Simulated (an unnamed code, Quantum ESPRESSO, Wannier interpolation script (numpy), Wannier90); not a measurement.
# Spin Hall response of HfPd, part 3 of 3

Aim: the intrinsic spin Hall conductivity of HfPd and its change with filling.

Quantum ESPRESSO and Wannier90; PBE, plane waves, spinors with spin–orbit coupling; Wannier interpolation.

So far. Step 9 (Interpolation on dense meshes): The model follows the run's bands within 1.5 eV of the Fermi energy to 19 meV r.m.s. and 88 meV at worst, inside the 50 and 400 meV that were set as limits. Step 9 (Interpolation on dense meshes): On the meshes from coarse to fine the spin Hall component z:xy at 300 K reads 389, 360 and 360 (hbar/e) S/cm. The last step changes it by under 1 %, so at the Fermi energy the sum has settled for this model.

In doubt: a PseudoDojo file used here is known to give poor structures and forces, which bears on pressures, cells, forces and phonons.

### Step 10. Spin Hall conductivity by postw90

Level of this step: PBE plane-wave DFT on spinors with spin-orbit coupling, PseudoDojo norm-conserving fully relativistic potentials; Wannier interpolation, rigid bands, intrinsic parts (Wannier90).

postw90 gives one component by its own formula, as a check of size and sign.

Input file w.win:

```
(the same file with)
berry = true
berry_task = shc
shc_method = qiao
berry_kmesh = 12 12 12
shc_alpha = 1
shc_beta = 2
shc_gamma = 3
kubo_adpt_smr = false
kubo_smr_fixed_en_width = 0.05
fermi_energy_min = 16.8967
fermi_energy_max = 18.8967
fermi_energy_step = 0.1
```

Command:

```
> OMP_NUM_THREADS=1 mpirun -n 2 postw90.x w > shc.out
```

The program printed:

```text
[excerpt: banners, tables of k-points and intermediate centres left out]
                                    SYSTEM
                                    ------
                              Lattice Vectors (Ang)
                    a_1     3.305584   0.000000   0.000000
                    a_2     0.000000   3.305584   0.000000
                    a_3     0.000000   0.000000   3.305584
                   Unit Cell Volume:      36.11975  (Ang^3)
                        Reciprocal-Space Vectors (Ang^-1)
                    b_1     1.900779   0.000000   0.000000
                    b_2     0.000000   1.900779   0.000000
                    b_3     0.000000   0.000000   1.900779
 *----------------------------------------------------------------------------*
 |   Site       Fractional Coordinate          Cartesian Coordinate (Ang)     |
 +----------------------------------------------------------------------------+
 | hf   1   0.00000   0.00000   0.00000   |    0.00000   0.00000   0.00000    |
 | pd   1   0.50000   0.50000   0.50000   |    1.65279   1.65279   1.65279    |
 *----------------------------------------------------------------------------*
 *-------------------------------- POSTW90 -----------------------------------*
 |  Number of Wannier Functions               :                36             |
 |  Number of electrons per state             :                 1             |
 |  Scissor shift applied to conduction bands :             0.000             |
 |  Number of valence bands                   :       not defined             |
 |  Fermi energy     :      21 steps from   16.897 to   18.897 eV             |
 |  Output verbosity (1=low, 5=high)          :                 1             |
 |  Timing Level (1=low, 5=high)              :                 1             |
[... cut ...]
 +----------------------------------------------------------------------------+
 | Completeness relation is fully satisfied [Eq. (B1), PRB 56, 12847 (1997)]  |
 +----------------------------------------------------------------------------+
 |                  b_k Vectors (Ang^-1) and Weights (Ang^2)                  |
 |                  ----------------------------------------                  |
 |            No.         b_k(x)      b_k(y)      b_k(z)        w_b           |
 |            ---        --------------------------------     --------        |
 +----------------------------------------------------------------------------+
 |                           b_k Directions (Ang^-1)                          |
 |                           -----------------------                          |
 |            No.           x           y           z                         |
 |            ---        --------------------------------                     |
 +----------------------------------------------------------------------------+
 Reading restart information from file w.chk :
 written on   at 22:26:13 ... done
 Reading overlaps from w.mmn in get_AA_R
 Reading spin matrices from w.spn in get_SS_R : Created
 Reading spin matrices from w.spn in get_SHC_R : Created
 Reading overlaps from w.mmn in get_SHC_R
 Properties calculated in module  b e r r y
   * Spin Hall Conductivity
     Qiao's SHC (Phys.Rev.B 98.214402)
     Fermi energy scan
 Calculation started
 Interpolation grid: 12 12 12
 Using fixed smearing
       fixed smearing width    0.050 eV
 Output data files related to Spin Hall conductivity:
   * w-shc-fermiscan.dat
 All done: postw90 exiting
```

Hardware: 2 MPI ranks of Arm Neoverse V2, shared host.

T = 0 K, mesh [12, 12, 12]. Spin Hall conductivity, z:xy against shift of the Fermi energy, zero at the Fermi energy typed for the model:

```tsv
shift of the Fermi energy (eV)	spin Hall conductivity, z:xy ((hbar/e) S/cm)
-1.000	272
-0.900	266
-0.800	256
-0.700	856
-0.600	785
-0.500	241
-0.400	381
-0.300	413
-0.200	478
-0.100	201
0.000	576
0.100	242
0.200	278
0.300	234
0.400	84
0.500	-63.4
0.600	717
0.700	-250
0.800	-946
0.900	-354
1.000	-450
```

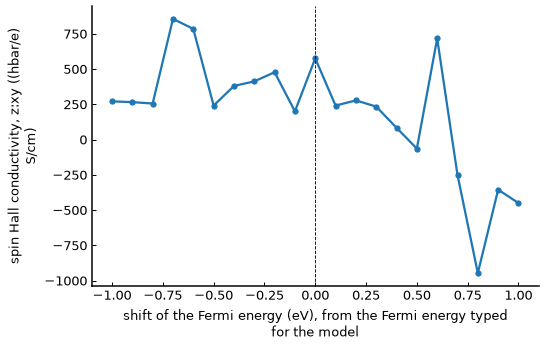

Spin Hall conductivity, z:xy against shift of the Fermi energy.

The scan is centred on the Fermi energy typed for the model. At zero temperature and on this coarse mesh it is a rough check: at zero shift it gives 576, and the dense sum at 300 K gave 360 for this component. The two also damp close pairs of states differently (0.05 and 0.02 eV), which matters where spin–orbit splittings are that small.

### Step 11. Size in conductance quanta

The volume an atom is 18.06 Å³, and its cube root, d = 2.62 Å, serves as a length scale. One conductance quantum over that length gives (e²/h)/d = 3.874×10⁻⁵ S / 2.62×10⁻⁸ cm = 1479 S/cm. The computed 360 (ħ/e) × S/cm is 0.24 of that. For a sample with a resistivity of 50 μΩ cm (σ = 2×10⁴ S/cm, a value assumed for the example) the spin Hall angle, θ = (2e/ħ) σ_s/σ, would be 2 × 360/20000 = 3.6 %; authors who leave out the factor 2 quote half of that.

### Step 12. What came out

```json
{
  "spin Hall conductivity z:xy (spin:current,field) at 300 K": "360 (hbar/e) S/cm",
  "orbital Hall conductivity z:xy at 300 K, atom-centred L of all projected shells": "3521 (hbar/e) S/cm",
  "Wannier functions": "36, miss along the path 19 meV r.m.s. near the Fermi energy"
}
```

In words: The spin Hall conductivity z:xy is 360 (hbar/e) S/cm. Within ±1.0 eV this spin Hall component is largest in size, about -580, with the Fermi energy shifted by 0.80 eV, and it changes sign in that range; away from zero shift the mesh wasn't checked. Along the transition series the intrinsic spin Hall conductivity tends to be negative up to about seven s and d electrons an atom and positive beyond, following the sign of L·S. This crystal has 7, near the change of sign. Only the intrinsic part is computed; wherever there are carriers, scattering adds side-jump and skew parts of either sign. The cell comes from a database of computed structures and need not be a phase that has been made.

[Logs and program files are shortened in this print: banners, set-up blocks, solver, clock and traceback lines can be left out without a mark of their own.]

[Logs are printed without paths, hosts, clocks, repeated set-up lines and the standing remarks that a program may print on its own settings, such as how far it seeks lower states.]

[Hosts, paths, dates, database ids (printed as entryN), source tags and the programs' standing remarks are cut or masked in the printed files.]

[Where a cell is said to come from a database of computed structures, the database is the Materials Project.]

[Lattice constants of own cells that a recipe calls measured were typed without a cited source.]

[This study's Quantum ESPRESSO runs used version 7.5.]
